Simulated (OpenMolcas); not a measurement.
## Cu³⁺: multiconfigurational calculation

System: Cu³⁺, among 5 point charges of −0.98 e at 1.78 Å, square pyramid (C4v), axial distortion 1.03, whose field is part of the energies.
Method: state-averaged SS-CASPT2, IPEA shift 0.25, imaginary shift 0.1 hartree, closed shells 3s 3p correlated, active space 8 electrons in the shell 3d, basis ANO-RCC-VDZP, DKH2 scalar Hamiltonian, spin-orbit coupling by RASSI with atomic mean-field integrals (OpenMolcas).

### Output (extracts)
```
--- CASPT2 ---
Orbital specifications:
      -----------------------

      Symmetry species                           1
                                                 a
      Frozen orbitals                            5
      Inactive orbitals                          4
      Active orbitals                            5
      Secondary orbitals                        20
      Deleted orbitals                           0
      Number of basis functions                 34
Type of calculation                        SS-CASPT2
      Fock operator                              state-specific
      IPEA shift                                 0.25
      Real shift                                 0.00
      Imaginary shift                            0.10
      The input orbitals will be transformed to quasi-canonical
Reference energy:       -1655.2736354229
      E2 (Non-variational):      -0.4164655934
      Shift correction:          -0.0000783261
      E2 (Variational):          -0.4165439195
      Total energy:           -1655.6901793424
      Residual norm:              0.0000001067
      Reference weight:           0.95022
      Contributions to the CASPT2 correlation energy
      Active & Virtual Only:         -0.2020174633
      One Inactive Excited:          -0.1653311390
      Two Inactive Excited:          -0.0491169912
Reference energy:       -1655.2694158262
      E2 (Non-variational):      -0.4183687679
      Shift correction:          -0.0000798402
      E2 (Variational):          -0.4184486081
      Total energy:           -1655.6878644343
      Residual norm:              0.0000001274
      Reference weight:           0.94962
      Contributions to the CASPT2 correlation energy
      Active & Virtual Only:         -0.2032307086
      One Inactive Excited:          -0.1659198882
      Two Inactive Excited:          -0.0492181711
::    CASPT2 Root  1     Total energy:  -1655.69017934
::    CASPT2 Root  2     Total energy:  -1655.68786443
::    CASPT2 Root  3     Total energy:  -1655.68786443
::    CASPT2 Root  4     Total energy:  -1655.67831529
::    CASPT2 Root  5     Total energy:  -1655.67517079
::    CASPT2 Root  6     Total energy:  -1655.67517079
::    CASPT2 Root  7     Total energy:  -1655.67815576
::    CASPT2 Root  8     Total energy:  -1655.60563741
::    CASPT2 Root  9     Total energy:  -1655.58600992
::    CASPT2 Root 10     Total energy:  -1655.58600984
--- CASPT2 ---
Orbital specifications:
      -----------------------

      Symmetry species                           1
                                                 a
      Frozen orbitals                            5
      Inactive orbitals                          4
      Active orbitals                            5
      Secondary orbitals                        20
      Deleted orbitals                           0
      Number of basis functions                 34
Type of calculation                        SS-CASPT2
      Fock operator                              state-specific
      IPEA shift                                 0.25
      Real shift                                 0.00
      Imaginary shift                            0.10
      The input orbitals will be transformed to quasi-canonical
Reference energy:       -1655.1901589662
      E2 (Non-variational):      -0.4332075772
      Shift correction:          -0.0000846006
      E2 (Variational):          -0.4332921778
      Total energy:           -1655.6234511440
      Residual norm:              0.0000000549
      Reference weight:           0.94718
      Contributions to the CASPT2 correlation energy
      Active & Virtual Only:         -0.2088378001
      One Inactive Excited:          -0.1674442371
      Two Inactive Excited:          -0.0569255400
Reference energy:       -1655.1832204069
      E2 (Non-variational):      -0.4334035630
      Shift correction:          -0.0000846710
      E2 (Variational):          -0.4334882340
      Total energy:           -1655.6167086409
      Residual norm:              0.0000000551
      Reference weight:           0.94707
      Contributions to the CASPT2 correlation energy
      Active & Virtual Only:         -0.2085280002
      One Inactive Excited:          -0.1676564518
      Two Inactive Excited:          -0.0572191110
::    CASPT2 Root  1     Total energy:  -1655.62345114
::    CASPT2 Root  2     Total energy:  -1655.61670864
::    CASPT2 Root  3     Total energy:  -1655.61670864
::    CASPT2 Root  4     Total energy:  -1655.61429612
::    CASPT2 Root  5     Total energy:  -1655.60705044
::    CASPT2 Root  6     Total energy:  -1655.57909625
::    CASPT2 Root  7     Total energy:  -1655.57709716
::    CASPT2 Root  8     Total energy:  -1655.56575380
::    CASPT2 Root  9     Total energy:  -1655.56575380
::    CASPT2 Root 10     Total energy:  -1655.55497576
::    CASPT2 Root 11     Total energy:  -1655.55288495
::    CASPT2 Root 12     Total energy:  -1655.54821524
::    CASPT2 Root 13     Total energy:  -1655.54821525
::    CASPT2 Root 14     Total energy:  -1655.54834435
::    CASPT2 Root 15     Total energy:  -1655.40495155
```

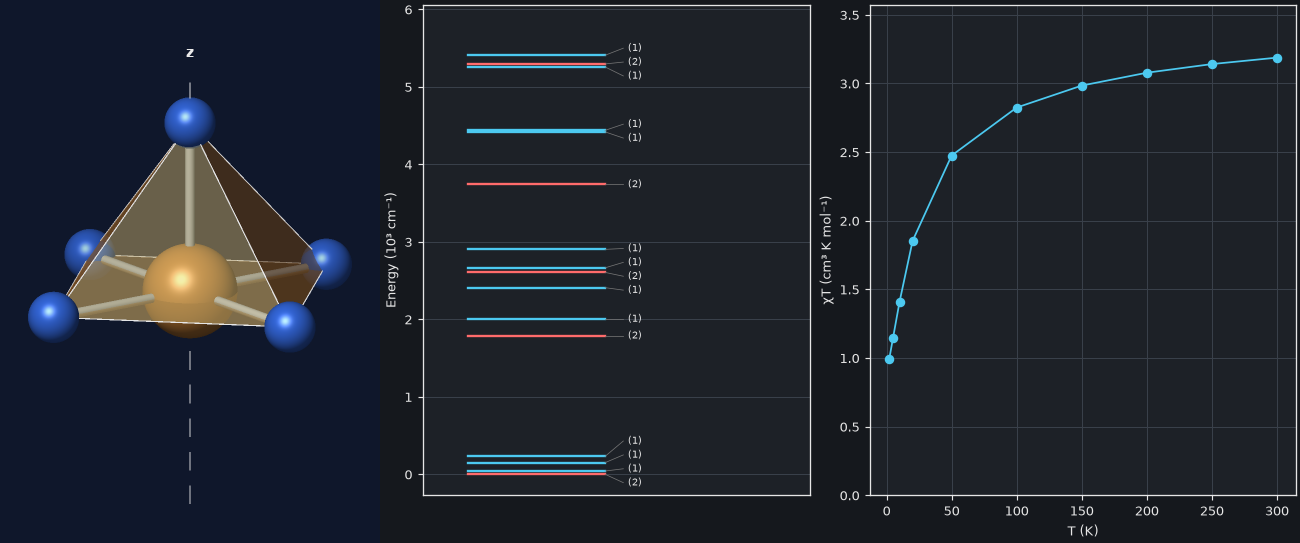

*Cu³⁺ (3d⁸) among 5 point charges of −0.98 e at 1.78 Å, arranged as: square pyramid (C4v), axial distortion 1.03, with its levels and susceptibility. Labels give the representation in O, Td, D4 or D3 as the site allows (double group for half-integer spin) where it could be assigned and, in brackets, the degeneracy; spin-free states, where drawn, share the zero of the spin-orbit levels. Powder susceptibility by Van Vleck's formula.*

The ground level is doubly degenerate, 100 % from states of spin multiplicity 3. Its principal g values are 0.00, 0.00 and 5.32, easy-axis. The next level lies at 42 cm⁻¹. χT is 0.990 cm³ K mol⁻¹ at 2 K and 3.19 at 300 K, an effective moment of 5.05 μB.

### Input file
```
&GATEWAY
Coord
1

Cu 0.0 0.0 0.0
Basis=ANO-RCC-VDZP
Group=NoSym
NoMove
AngMom=0.0 0.0 0.0
AMFI
XField
5 Angstrom 0
1.780000 0.000000 0.000000 -0.980000
0.000000 1.780000 0.000000 -0.980000
-1.780000 0.000000 0.000000 -0.980000
0.000000 -1.780000 0.000000 -0.980000
0.000000 0.000000 1.833400 -0.980000
&SEWARD
&RASSCF
FileOrb=start.orb
Symmetry=1
Spin=3
nActEl=8 0 0
Inactive=9
Ras2=5
CIRoot=10 10 1
SDav=10
CIMx=300
Iter=120 100
PrWF=0.3
OrbListing=Nothing
MaxOrb=0
>>> COPY $Project.JobIph JOB001
&RASSCF
FileOrb=start.orb
Symmetry=1
Spin=1
nActEl=8 0 0
Inactive=9
Ras2=5
CIRoot=15 15 1
SDav=15
CIMx=300
Iter=120 100
PrWF=0.3
OrbListing=Nothing
MaxOrb=0
>>> COPY $Project.JobIph JOB002
&RASSI
NrOfJobIphs=2 10 15
1 2 3 4 5 6 7 8 9 10
1 2 3 4 5 6 7 8 9 10 11 12 13 14 15
IphNames
JOB001
JOB002
EJob
SpinOrbit
DIPRint=1.0
SOCoupling=1000.0
Subsets=2
Property=9
'ANGMOM' 1 'ANGMOM' 2 'ANGMOM' 3 'MLTPL  1' 1 'MLTPL  1' 2 'MLTPL  1' 3
'AMFI' 1 'AMFI' 2 'AMFI' 3
SOProperty=3
'ANGMOM' 1 'ANGMOM' 2 'ANGMOM' 3
>>> COPY JOB001 $Project.JobIph
&CASPT2
Multistate=10 1 2 3 4 5 6 7 8 9 10
NoMult
Frozen=5
IPEA=0.25
Imaginary=0.1
MaxIter=60
WThr=0.0 0.3 0.05
PrWF=0.5
NoMix
>>> COPY JOB002 $Project.JobIph
&CASPT2
Multistate=15 1 2 3 4 5 6 7 8 9 10 11 12 13 14 15
NoMult
Frozen=5
IPEA=0.25
Imaginary=0.1
MaxIter=60
WThr=0.0 0.3 0.05
PrWF=0.5
NoMix
```

The file start.orb holds starting orbitals from an earlier step. A driver script formed the levels outside the program, from RASSI's spin-orbit matrix and the CASPT2 energies (for multi-state variants, the effective Hamiltonian), averaged over the components of each term or state. The log and the time are those of the CASPT2 step.

Run as:
```bash
OMP_NUM_THREADS=1 MOLCAS_MEM=1689 MOLCAS_PROJECT=a pymolcas a.inp > a.log  # once for each step of the input, in one work folder
```

### Results in brief

- outcome: converged
- energy of the lowest spin-free term: −1655.69018 hartree
- energy of the lowest spin-orbit level: −1655.69439 hartree
- CASPT2 correlation energy: −0.4165 hartree
- largest spread among components of a term: 0.0 cm⁻¹
- lowest reference weight: 0.943
- hardware: 1 thread of Arm Neoverse V2, 24 GiB of memory available, shared host
- wall time: 1.9 s

### Remarks

Caveats: point charges lack covalency, field too small at true ligand charges.
